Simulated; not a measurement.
## ZnS (F-43m): La_Zn, q = 0

Wanted: the geometry of La_Zn at charge 0 in ZnS (F-43m), and the states that it brings. We take a cell of 54 host atoms with 1 Zn taken out and 1 La put in.

Main program and level: unnamed code; plane-wave PAW DFT, r2SCAN; relaxation and single points of a defect supercell.

## Step 1: The starting structure

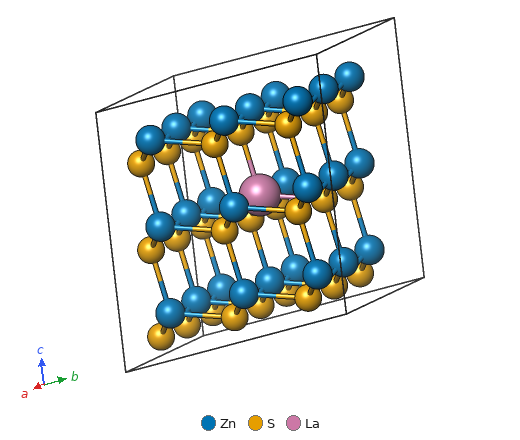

The starting structure, seen slightly off an axis (zinc blue, sulfur orange, lanthanum pink).

The cell holds 54 atoms: 26 Zn, 27 S and 1 La. Cell: a = 11.435 Å, b = 11.435 Å, c = 11.435 Å, α = 60.0°, β = 60.0°, γ = 60.0°. It derives from ZnS (space group F-43m). Nearest the centre at fractional (0.667, 0.333, 0.667): La47 at 0.00 Å, S22 at 2.33 Å, S40 at 2.33 Å, S24 at 2.33 Å, S28 at 2.33 Å, Zn43 at 3.81 Å, Zn35 at 3.81 Å, Zn11 at 3.81 Å.

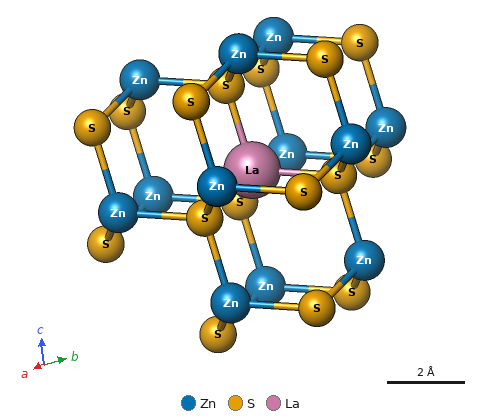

The atoms within 5 Å of the centre.

The host's dielectric constants go in as inputs: 6.09 for the electrons alone, 9.21 with the ions, computed on the host (DFPT, PBEsol, on the r2SCAN cell), and a cell off the functional's own equilibrium shifts the ionic part.

The cell's shortest repeat is 11.4 Å.

Spin is on, and the cell's moment is fixed at 1 μB.

## Step 2: Relaxing the atoms, r2SCAN

Random displacements of about 0.05 Å break the site symmetry at the start, so that the relaxation can reach a distorted minimum if there is one. Forces are taken at one point at (¼, ¼, ¼). The electron count is odd, so at least one spin is unpaired; this run locks the moment at 1 μB.

File q0_M1.relax/input.yaml:

```yaml
crystal:
  lattice:
    - [0.0, 8.08548368, 8.08548368]
    - [8.08548368, 0.0, 8.08548368]
    - [8.08548368, 8.08548368, 0.0]
  atoms:
    - { symbol: Zn, position: [0.0, 0.0, 0.0] }
    - { symbol: S, position: [0.25, 0.25, 0.25] }
    - { symbol: Zn, position: [0.0, 0.0, 0.33333333] }
    - { symbol: S, position: [0.25, 0.25, 0.58333333] }
    - { symbol: Zn, position: [0.0, 0.0, 0.66666667] }
    - { symbol: S, position: [0.25, 0.25, 0.91666667] }
    - { symbol: Zn, position: [0.0, 0.33333333, 0.0] }
    - { symbol: S, position: [0.25, 0.58333333, 0.25] }
    - { symbol: Zn, position: [0.0, 0.33333333, 0.33333333] }
    - { symbol: S, position: [0.25, 0.58333333, 0.58333333] }
    - { symbol: Zn, position: [0.0, 0.33333333, 0.66666667] }
    - { symbol: S, position: [0.25, 0.58333333, 0.91666667] }
    - { symbol: Zn, position: [0.0, 0.66666667, 0.0] }
    - { symbol: S, position: [0.25, 0.91666667, 0.25] }
    - { symbol: Zn, position: [0.0, 0.66666667, 0.33333333] }
    - { symbol: S, position: [0.25, 0.91666667, 0.58333333] }
    - { symbol: Zn, position: [0.0, 0.66666667, 0.66666667] }
    - { symbol: S, position: [0.25, 0.91666667, 0.91666667] }
    - { symbol: Zn, position: [0.33333333, 0.0, 0.0] }
    - { symbol: S, position: [0.58333333, 0.25, 0.25] }
    - { symbol: Zn, position: [0.33333333, 0.0, 0.33333333] }
    - { symbol: S, position: [0.58333333, 0.25, 0.58333333] }
    - { symbol: Zn, position: [0.33333333, 0.0, 0.66666667] }
    - { symbol: S, position: [0.58333333, 0.25, 0.91666667] }
    - { symbol: Zn, position: [0.33333333, 0.33333333, 0.0] }
    - { symbol: S, position: [0.58333333, 0.58333333, 0.25] }
    - { symbol: Zn, position: [0.33333333, 0.33333333, 0.33333333] }
    - { symbol: S, position: [0.58333333, 0.58333333, 0.58333333] }
    - { symbol: Zn, position: [0.33333333, 0.33333333, 0.66666667] }
    - { symbol: S, position: [0.58333333, 0.58333333, 0.91666667] }
    - { symbol: Zn, position: [0.33333333, 0.66666667, 0.0] }
    - { symbol: S, position: [0.58333333, 0.91666667, 0.25] }
    - { symbol: Zn, position: [0.33333333, 0.66666667, 0.33333333] }
    - { symbol: S, position: [0.58333333, 0.91666667, 0.58333333] }
    - { symbol: Zn, position: [0.33333333, 0.66666667, 0.66666667] }
    - { symbol: S, position: [0.58333333, 0.91666667, 0.91666667] }
    - { symbol: Zn, position: [0.66666667, 0.0, 0.0] }
    - { symbol: S, position: [0.91666667, 0.25, 0.25] }
    - { symbol: Zn, position: [0.66666667, 0.0, 0.33333333] }
    - { symbol: S, position: [0.91666667, 0.25, 0.58333333] }
    - { symbol: Zn, position: [0.66666667, 0.0, 0.66666667] }
    - { symbol: S, position: [0.91666667, 0.25, 0.91666667] }
    - { symbol: Zn, position: [0.66666667, 0.33333333, 0.0] }
    - { symbol: S, position: [0.91666667, 0.58333333, 0.25] }
    - { symbol: Zn, position: [0.66666667, 0.33333333, 0.33333333] }
    - { symbol: S, position: [0.91666667, 0.58333333, 0.58333333] }
    - { symbol: La, position: [0.66666667, 0.33333333, 0.66666667] }
    - { symbol: S, position: [0.91666667, 0.58333333, 0.91666667] }
    - { symbol: Zn, position: [0.66666667, 0.66666667, 0.0] }
    - { symbol: S, position: [0.91666667, 0.91666667, 0.25] }
    - { symbol: Zn, position: [0.66666667, 0.66666667, 0.33333333] }
    - { symbol: S, position: [0.91666667, 0.91666667, 0.58333333] }
    - { symbol: Zn, position: [0.66666667, 0.66666667, 0.66666667] }
    - { symbol: S, position: [0.91666667, 0.91666667, 0.91666667] }
  host:
    repeats: [3, 3, 3]
    atoms:
      - { symbol: Zn, position: [0.0, 0.0, 0.0] }
      - { symbol: S, position: [0.75, 0.75, 0.75] }
basis:
  ecutwfc: 500
  xc_grid: 2
hamiltonian:
  xc: r2scan
  pseudopotentials: { kind: paw, paw: { folder: soft_1 } }
kpoints:
  mp_grid: { grid: [1, 1, 1], shift: [0.25, 0.25, 0.25] }
magnetization:
  spin_polarized: true
  initial_magnetization: 1
  spin_locking: { lock_magnetization: hard }
scf:
  occupations: { method: fixed }
  max_iter: 100
output:
  forces: true
  charged_corrections:
    epsilon: 6.09
    static_epsilon: 9.21
    defect_position: [0.666667, 0.333333, 0.666667]
relax:
  f_tol: 0.02
  max_steps: 80
  random_displacement: { amplitude: 0.05, seed: 4904 }
checkpoint:
  write: "../q0_M1.relax.run"
  compress: false
  write_wavefunctions: true
  write_every: 100000
```

The run is started by

```bash
dft run input.yaml --threads 8 --pin off --max-ram 15073MiB --backend cpu --events-out ev --progress --plain --runs-dir out
```

Numbers of over 12 decimals in the logs are rounded to 6 here.

What it wrote:

```text
[... repeated set-up lines and file paths are left out, and long positions are rounded to six places ...]
Warning: This run holds its total moment fixed (magnetization.spin_locking.lock_magnetization: hard) and mixes its density by anderson or broyden (scf.mixing.algorithm, typed or taken by auto). [...]
Engine: dft, aarch64-unknown-linux-gnu
Pseudopotentials: kind: paw
Pseudopotential: Zn, paw, valence charge 12, recommended cutoff 500 eV (meta_gga), soft_1/Zn.paw
Pseudopotential: S, paw, valence charge 6, recommended cutoff 500 eV (meta_gga), soft_1/S.paw
Pseudopotential: La, paw, valence charge 11, recommended cutoff 500 eV (meta_gga), soft_1/La.paw
Functional definition: r2SCAN
  parameter k0 = 0.174
  parameter k1 = 0.065
  parameter a1 = 4.9479
  exchange = r2scan_x(k0 = k0, k1 = k1, a1 = a1)
  correlation = r2scan_c
Crystal: 54 atoms, lattice volume = 1057.178 Å³
Basis set: ecut = 500 eV, 26813 PW (Γ), exchange–correlation on 180×180×180 points (8 copies of the dense FFT grid, shifted against one another)
Bands: 297, of which v1, the nominal top of the filled ones, is band 243 counted from 1 (242 counted from 0)
Symmetry: 1 space group operations
k-points: 1
Non-local potential: Zn, projectors of the file, l = 0: 2, l = 1: 2, l = 2: 3, l = 3: 1
Non-local potential: S, projectors of the file, l = 0: 2, l = 1: 2, l = 2: 1
Non-local potential: La, projectors of the file, l = 0: 3, l = 1: 2, l = 2: 2, l = 3: 3
PAW form: soft (Blöchl's): semilocal exchange-correlation on the pseudo side does not see the compensation charge
PAW frozen core: Zn, regenerated for the run's functional (the file was generated under x = pbe(κ = 0.804, μ = 0.219515), c = pbe(β = 0.066725))
PAW frozen core: S, regenerated for the run's functional (the file was generated under x = pbe(κ = 0.804, μ = 0.219515), c = pbe(β = 0.066725))
PAW frozen core: La, regenerated for the run's functional (the file was generated under x = pbe(κ = 0.804, μ = 0.219515), c = pbe(β = 0.066725))
PAW one-centre angular grid: Zn, 590 points (default); XC on 160 Gauss nodes
PAW one-centre angular grid: S, 302 points (default); XC on 160 Gauss nodes
PAW one-centre angular grid: La, 974 points (default); XC on 160 Gauss nodes
Initial density: superposition of atomic densities (chi_scale 0.1, normalization cell, long waves kept (reshape's long-wave potential 0.09 eV rms))
Starting moments: Σ|m| = 1 μB on 54 of 54 sites
Initial wavefunctions: pseudopotential atomic-orbital guess
Functional: x = r2scan, c = r2scan; τ floored in thin density (d = 2e-4 eV/Å³)
SCF iter   1: F=—  HF=-117244.419970 eV  |F-HF|=—  |Δ(HF+E_count)|=         —  Δρ=3.65e-2 (↑3.65e-2 ↓2.89e-2)  dr2=7.74e1  dr2_τ=3.05e-1  dr2_m=7.96e-1  M=1.000 μB ∫|m|=1.063 μB  β_m=1.20  ethr=3.10e-3  ⟨swp⟩=4.0  Hψ=2164  notcnv=0  defer=102
preconditioner: auto → Resta (q_TF=auto, 2.396 Å⁻¹)  ε∞=6.3  [insulator: Δε(μ)=0.048 eV  Ē_g=10.864 eV  n_scr=258 (ndim 8)  ℏωp=25.1 eV  f_vac=0.000  ε∞_Penn≈6.3]
spin=Collinear: Resta preconditioning applied to the charge; magnetization (m = ρ↑ − ρ↓) channel mixes plain (no charge-response kernel on spin).
SCF iter   2: F=—  HF=-117235.328194 eV  |F-HF|=—  |Δ(HF+E_count)|=    9.09e0  Δρ=2.02e-2 (↑2.02e-2 ↓1.75e-2)  dr2=1.19e1  dr2_τ=1.55e-1  dr2_m=7.40e-1  M=1.000 μB ∫|m|=1.079 μB  β_m=1.20  ethr=3.10e-3  ⟨swp⟩=4.0  Hψ=1166  notcnv=0  defer=104  κ⁻¹=1.0e0(r=1)
SCF iter   3: F=—  HF=-117235.501377 eV  |F-HF|=—  |Δ(HF+E_count)|=   1.73e-1  Δρ=1.15e-2 (↑1.02e-2 ↓1.15e-2)  dr2=4.78e0  dr2_τ=1.61e-2  dr2_m=4.90e-2  M=1.000 μB ∫|m|=1.074 μB  β_m=1.20  ethr=2.45e-3  ⟨swp⟩=2.5  Hψ=1070  notcnv=0  defer=103  κ⁻¹=6.2e-2(r=2)
SCF iter   4: F=—  HF=-117235.248021 eV  |F-HF|=—  |Δ(HF+E_count)|=   2.53e-1  Δρ=5.43e-3 (↑5.43e-3 ↓5.32e-3)  dr2=1.18e0  dr2_τ=8.62e-3  dr2_m=3.95e-3  M=1.000 μB ∫|m|=1.085 μB  β_m=1.20  ethr=9.85e-4  ⟨swp⟩=3.0  Hψ=1069  notcnv=0  defer=104  κ⁻¹=1.4e-2(r=3)
SCF iter   5: F=—  HF=-117235.222850 eV  |F-HF|=—  |Δ(HF+E_count)|=   2.52e-2  Δρ=2.09e-3 (↑2.09e-3 ↓2.07e-3)  dr2=1.81e-1  dr2_τ=6.86e-4  dr2_m=3.78e-4  M=1.000 μB ∫|m|=1.082 μB  β_m=1.20  ethr=2.44e-4  ⟨swp⟩=3.5  Hψ=873  notcnv=0  defer=105  κ⁻¹=1.1e-3(r=4)
SCF iter   6: F=—  HF=-117235.244783 eV  |F-HF|=—  |Δ(HF+E_count)|=   2.19e-2  Δρ=1.20e-3 (↑1.10e-3 ↓1.20e-3)  dr2=5.37e-2  dr2_τ=2.00e-4  dr2_m=5.04e-4  M=1.000 μB ∫|m|=1.075 μB  β_m=1.20  ethr=3.73e-5  ⟨swp⟩=2.5  Hψ=981  notcnv=0  defer=105  κ⁻¹=4.0e-4(r=5)
SCF iter   7: F=—  HF=-117235.253157 eV  |F-HF|=—  |Δ(HF+E_count)|=   8.37e-3  Δρ=5.73e-4 (↑5.73e-4 ↓4.19e-4)  dr2=8.60e-3  dr2_τ=3.71e-5  dr2_m=1.72e-4  M=1.000 μB ∫|m|=1.080 μB  β_m=1.20  ethr=1.11e-5  ⟨swp⟩=3.0  Hψ=987  notcnv=0  defer=105  κ⁻¹=3.8e-5(r=6)
SCF iter   8: F=—  HF=-117235.254026 eV  |F-HF|=—  |Δ(HF+E_count)|=   8.69e-4  Δρ=3.47e-4 (↑3.47e-4 ↓3.29e-4)  dr2=3.61e-3  dr2_τ=1.59e-5  dr2_m=3.20e-5  M=1.000 μB ∫|m|=1.080 μB  β_m=1.20  ethr=1.77e-6  ⟨swp⟩=2.0  Hψ=1083  notcnv=0  defer=105  κ⁻¹=1.3e-5(r=7)
SCF iter   9: F=—  HF=-117235.255102 eV  |F-HF|=—  |Δ(HF+E_count)|=   1.08e-3  Δρ=1.26e-4 (↑1.26e-4 ↓1.07e-4)  dr2=6.32e-4  dr2_τ=3.13e-6  dr2_m=1.51e-5  M=1.000 μB ∫|m|=1.078 μB  β_m=1.20  ethr=7.45e-7  ⟨swp⟩=2.5  Hψ=984  notcnv=0  defer=105  κ⁻¹=2.1e-6(r=8)
SCF iter  10: F=—  HF=-117235.255156 eV  |F-HF|=—  |Δ(HF+E_count)|=   5.32e-5  Δρ=1.01e-4 (↑1.01e-4 ↓8.28e-5)  dr2=3.54e-4  dr2_τ=1.15e-6  dr2_m=3.56e-6  M=1.000 μB ∫|m|=1.078 μB  β_m=1.20  ethr=1.30e-7  ⟨swp⟩=2.0  Hψ=979  notcnv=0  defer=105  κ⁻¹=6.8e-6(r=8)
SCF iter  11: F=—  HF=-117235.255227 eV  |F-HF|=—  |Δ(HF+E_count)|=   7.10e-5  Δρ=2.83e-5 (↑2.83e-5 ↓2.64e-5)  dr2=3.53e-5  dr2_τ=1.50e-7  dr2_m=2.86e-7  M=1.000 μB ∫|m|=1.079 μB  β_m=1.20  ethr=7.29e-8  ⟨swp⟩=2.0  Hψ=980  notcnv=0  defer=105  κ⁻¹=2.6e-6(r=8)
SCF iter  12: F=—  HF=-117235.255220 eV  |F-HF|=—  |Δ(HF+E_count)|=   6.68e-6  Δρ=1.46e-5 (↑1.46e-5 ↓1.40e-5)  dr2=7.62e-6  dr2_τ=6.13e-8  dr2_m=5.27e-8  M=1.000 μB ∫|m|=1.078 μB  β_m=1.20  ethr=2.06e-9  ⟨swp⟩=4.0  Hψ=2029  notcnv=0  κ⁻¹=2.9e-6(r=8)
SCF iter  13: F=-117235.255220 eV  HF=-117235.255218 eV  |F-HF|=2.47e-6  |Δ(HF+E_count)|=   1.93e-6  Δρ=7.96e-6 (↑7.96e-6 ↓7.13e-6)  dr2=1.02e-6  dr2_τ=7.32e-9  dr2_m=1.12e-8  M=1.000 μB ∫|m|=1.078 μB  ethr=1.57e-9  ⟨swp⟩=3.5  Hψ=1573  notcnv=0
SCF 1 converged in 13 iterations: F = -117235.255220 eV  dr2 = 1.02e-6
  greatest PAW one-centre occupation: 0.984 electrons in one spin orbital (limit 2), on the Zn atom at site 4 (counted from 0), in its partial waves of l = 2
[...]
SCF iter   1: F=—  HF=-117239.922603 eV  |F-HF|=—  |Δ(HF+E_count)|=         —  Δρ=2.59e-4 (↑2.32e-4 ↓2.59e-4)  dr2=1.74e-3  dr2_τ=1.47e-3  dr2_m=1.14e-5  M=1.000 μB ∫|m|=1.073 μB  β_m=1.20  ethr=4.17e-6  ⟨swp⟩=6.0  Hψ=1525  notcnv=0  defer=105
SCF iter   2: F=—  HF=-117239.928789 eV  |F-HF|=—  |Δ(HF+E_count)|=   6.19e-3  Δρ=1.76e-4 (↑1.76e-4 ↓1.73e-4)  dr2=7.42e-4  dr2_τ=3.04e-6  dr2_m=4.07e-7  M=1.000 μB ∫|m|=1.073 μB  β_m=1.20  ethr=3.58e-7  ⟨swp⟩=2.5  Hψ=1140  notcnv=0  defer=103  κ⁻¹=1.0e0(r=1)
SCF iter   3: F=—  HF=-117239.928794 eV  |F-HF|=—  |Δ(HF+E_count)|=   4.45e-6  Δρ=1.15e-4 (↑1.13e-4 ↓1.15e-4)  dr2=3.13e-4  dr2_τ=1.16e-6  dr2_m=1.10e-7  M=1.000 μB ∫|m|=1.073 μB  β_m=1.20  ethr=1.53e-7  ⟨swp⟩=2.0  Hψ=939  notcnv=0  defer=101  κ⁻¹=4.8e-2(r=2)
SCF iter   4: F=—  HF=-117239.928833 eV  |F-HF|=—  |Δ(HF+E_count)|=   3.93e-5  Δρ=2.24e-5 (↑2.15e-5 ↓2.24e-5)  dr2=2.07e-5  dr2_τ=8.61e-8  dr2_m=1.69e-7  M=1.000 μB ∫|m|=1.073 μB  β_m=1.20  ethr=6.45e-8  ⟨swp⟩=2.0  Hψ=983  notcnv=0  defer=97  κ⁻¹=1.4e-3(r=3)
SCF iter   5: F=—  HF=-117239.929489 eV  |F-HF|=—  |Δ(HF+E_count)|=   6.57e-4  Δρ=1.39e-5 (↑1.39e-5 ↓1.36e-5)  dr2=9.15e-6  dr2_τ=2.55e-8  dr2_m=7.14e-8  M=1.000 μB ∫|m|=1.073 μB  β_m=1.20  ethr=4.27e-9  ⟨swp⟩=2.0  Hψ=714  notcnv=0  defer=96  κ⁻¹=1.1e-3(r=4)
SCF iter   6: F=—  HF=-117239.929491 eV  |F-HF|=—  |Δ(HF+E_count)|=   1.41e-6  Δρ=4.12e-6 (↑3.86e-6 ↓4.12e-6)  dr2=8.39e-7  dr2_τ=5.87e-9  dr2_m=1.77e-8  M=1.000 μB ∫|m|=1.073 μB  β_m=1.20  ethr=1.89e-9  ⟨swp⟩=2.0  Hψ=983  notcnv=0  defer=96  κ⁻¹=2.2e-4(r=5)
SCF iter   7: F=—  HF=-117239.929491 eV  |F-HF|=—  |Δ(HF+E_count)|=   7.26e-8  Δρ=3.29e-6 (↑3.29e-6 ↓3.19e-6)  dr2=4.06e-7  dr2_τ=1.99e-9  dr2_m=1.30e-9  M=1.000 μB ∫|m|=1.073 μB  β_m=1.20  ethr=1.73e-10  ⟨swp⟩=2.0  Hψ=978  notcnv=0  defer=96  κ⁻¹=3.7e-5(r=6)
SCF iter   8: F=—  HF=-117239.929491 eV  |F-HF|=—  |Δ(HF+E_count)|=   1.17e-7  Δρ=1.11e-6 (↑1.10e-6 ↓1.11e-6)  dr2=3.87e-8  dr2_τ=3.04e-10  dr2_m=1.77e-9  M=1.000 μB ∫|m|=1.073 μB  β_m=1.20  ethr=2.06e-11  ⟨swp⟩=2.5  Hψ=2070  notcnv=0  κ⁻¹=8.1e-6(r=7)
SCF iter   9: F=-117239.929491 eV  HF=-117239.929491 eV  |F-HF|=3.48e-9  |Δ(HF+E_count)|=   2.15e-8  Δρ=6.00e-7 (↑6.00e-7 ↓5.97e-7)  dr2=1.60e-8  dr2_τ=5.88e-11  dr2_m=8.09e-11  M=1.000 μB ∫|m|=1.073 μB  ethr=7.97e-12  ⟨swp⟩=3.5  Hψ=1573  notcnv=0
SCF 8 converged in 9 iterations: F = -117239.929491 eV  dr2 = 1.60e-8
relax step   8: F+E_penalty+E_count = -117239.92949103 eV  Δ(F+E_penalty+E_count) = -1.120e-3 eV  max|allowed force component| = 1.762e-2 eV/Å  Δτ_max = 0.0121 Å  (9 SCF iters, accepted)
NSCF: frozen V_eff on 1 k-points
the band table was solved once a step of the walk had ended and its energy, with any forces and stress, was formed, with the checks that follow a solve (2588 applications of the Hamiltonian). They found nothing against the state; [...]
iter 1 solved again at ethr=3.32e-12 eV; its pass at ethr=3.10e-3 eV (dr2=1.61e-8 eV) is discarded
SCF iter   1: F=—  HF=-117239.929491 eV  |F-HF|=—  |Δ(HF+E_count)|=         —  Δρ=6.01e-7 (↑6.01e-7 ↓5.98e-7)  dr2=1.61e-8  dr2_τ=5.89e-11  dr2_m=8.32e-11  M=1.000 μB ∫|m|=1.073 μB  β_m=1.20  ethr=3.32e-12  ⟨swp⟩=2.0  Hψ=2137  notcnv=0
SCF iter   2: F=-117239.929491 eV  HF=-117239.929491 eV  |F-HF|=3.16e-9  |Δ(HF+E_count)|=   1.69e-9  Δρ=4.65e-7 (↑4.63e-7 ↓4.65e-7)  dr2=1.02e-8  dr2_τ=3.27e-11  dr2_m=6.05e-12  M=1.000 μB ∫|m|=1.073 μB  ethr=3.31e-12  ⟨swp⟩=2.0  Hψ=1087  notcnv=0
SCF 9 converged in 2 iterations: F = -117239.929491 eV  dr2 = 1.02e-8
NSCF: frozen V_eff on 1 k-points
the band table was solved once a step of the walk had ended and its energy, with any forces and stress, was formed, with the checks that follow a solve (1834 applications of the Hamiltonian). They found nothing against the state; [...]
SCF converged after 2 iterations
Stability not checked: this state was not tested for a lower state beside it, because the mixer in use, unlike msr1, does not test its closes by its own steps (another_mixer; see scf.mixing.algorithm and scf.lower_state_search)
Magnetization: 1.0000 μB (243.0000 up, 242.0000 down)
Absolute magnetization: 1.0864 μB (∫|ρ↑−ρ↓|, with the PAW one-centre terms)
Spin contamination: 0.0004 ħ² per cell (⟨S²⟩ above its minimum at these occupations)
Per-site moments (μB) at R_I (Å): [(0.00655868, 0.961356), (0.00419063, 0.947006), (0.00438701, 0.959278), [... 51 left out ...]
Free energy (F): -117239.929491 eV
Harris-Foulkes:  -117239.929491 eV  (|F-HF|=3.16e-9)
Internal energy: -117239.929491 eV  (E = F + TS)
E sigma→0 (E₀):  -117239.929491 eV
Fermi energy:    8.915708 (↑ 8.915708, ↓ 5.836490) eV
--- Per-component energies (eV) ---
  E_band       = 13.839833
  E_kinetic    = 6865.752210
  E_local      = -59579.353100  (includes V_loc(G=0)·N_el)
  E_nonlocal   = 22502.524250
  E_hartree    = 22817.945807
  E_xc         = -4230.570587
  E_vxc        = -3911.376498  (∫ρ·V_xc dr)
  E_paw        = -71923.744196  (= ΣΔE_a)
  E_vpaw       = -11689.638113  (= ΣTr[D̂ρ^β])
  E_aug_tail   = 0.001855  (compensation charges beyond the density's cutoff)
  E_vtau       = 190.039090  (kinetic-family band-sum trace: ∫τ·v_τ [+ j·A + Jᵃ·Aᵃ] dr)
  E_ewald      = -33684.842212
  E_core_change = -7.643517  (= ΣΔE_core)
  E_smearing   = -0.000000  (= −TS)
  E_closure    = -0.000000  (closes the sum)
  Σ components = -117239.929491   (vs F -117239.929491, Δ=0.00e0)
--- Forces (eV/Å), atoms counted from 1 ---
  atom   1  Zn    -0.00554308     0.00013867    -0.00345961
  atom   2  S     -0.00056581    -0.00129315     0.00850701
  [... 8 atoms left out ...]
  atom  11  Zn    -0.00623537     0.00827142     0.00149411
  [... 10 atoms left out ...]
  atom  22  S     -0.01294319    -0.01211779    -0.01319522
  [... 1 atom left out ...]
  atom  24  S     -0.00808301    -0.00237482    -0.00319298
  atom  25  Zn    -0.00164381     0.00271250    -0.00449116
  [... 2 atoms left out ...]
  atom  28  S     -0.00454722     0.00247870    -0.00485983
  [... 6 atoms left out ...]
  atom  35  Zn    -0.00536711    -0.00312865    -0.00315063
  [... 4 atoms left out ...]
  atom  40  S      0.00409370    -0.00651510    -0.00631170
  [... 2 atoms left out ...]
  atom  43  Zn     0.00183083     0.00559409    -0.00981362
  [... 3 atoms left out ...]
  atom  47  La     0.01068849     0.00662684     0.01497379
  [... 5 atoms left out ...]
  atom  53  Zn     0.00566151    -0.00278749     0.00074076
  [... 1 atom left out ...]
  max |Σ_I F_I| component: 1.15e-3 eV/Å
--- Band table (eV) ---
  k-point 0 ↑: bands = ["-26.3700", "-10.2214", "-10.2182", "-10.0400", [... 289 left out ...] "12.8578", "12.8587", "12.9318", "12.9338"]
  k-point 0 ↓: bands = ["-26.3178", "-10.1721", "-10.1690", "-10.0029", [... 289 left out ...] "12.8885", "12.8895", "12.9611", "12.9630"]
--- Relaxed structure (8 steps of the walk, 8 accepted, 0 SCFs on fresh bases) ---
  F+E_penalty+E_count = -117239.92949103 eV   max|allowed force component| = 1.762e-2 eV/Å
  atoms:
    - { symbol: Zn, position: [-0.000345, -0.003437, -0.000923] }
    - { symbol: S, position: [0.250840, 0.249178, 0.250522] }
    [... 8 atoms left out ...]
    - { symbol: Zn, position: [0.015822, 0.330757, 0.664178] }
    [... 10 atoms left out ...]
    - { symbol: S, position: [0.586405, 0.251946, 0.585945] }
    [... 1 atom left out ...]
    - { symbol: S, position: [0.565394, 0.231036, 0.966832] }
    - { symbol: Zn, position: [0.321738, 0.333092, 0.004869] }
    [... 2 atoms left out ...]
    - { symbol: S, position: [0.565705, 0.631762, 0.565171] }
    [... 6 atoms left out ...]
    - { symbol: Zn, position: [0.321844, 0.671088, 0.666763] }
    [... 4 atoms left out ...]
    - { symbol: S, position: [0.966881, 0.231144, 0.564925] }
    [... 2 atoms left out ...]
    - { symbol: Zn, position: [0.664945, 0.330676, 0.015458] }
    [... 3 atoms left out ...]
    - { symbol: La, position: [0.685961, 0.350830, 0.685942] }
    [... 5 atoms left out ...]
    - { symbol: Zn, position: [0.665049, 0.681216, 0.664253] }
    [... 1 atom left out ...]
```

It took 4.5 min on 8 threads of Arm Neoverse V2, shared host; peak memory 5.1 GiB.

(Continued in part 2 of 2.)

[Logs are printed without paths, hosts, clocks, repeated set-up lines and the standing remarks that a program may print on its own settings, such as how far it seeks lower states.]

[Hosts, paths, dates, database ids (printed as entryN), source tags and the programs' standing remarks are cut or masked in the printed files.]

[A defect's name tells the site on which it was built; relaxed atoms can leave that site.]

[For some hosts the program warned that the k-mesh of the response run may be too coarse for force constants and the static dielectric constant; such warnings are not shown here.]
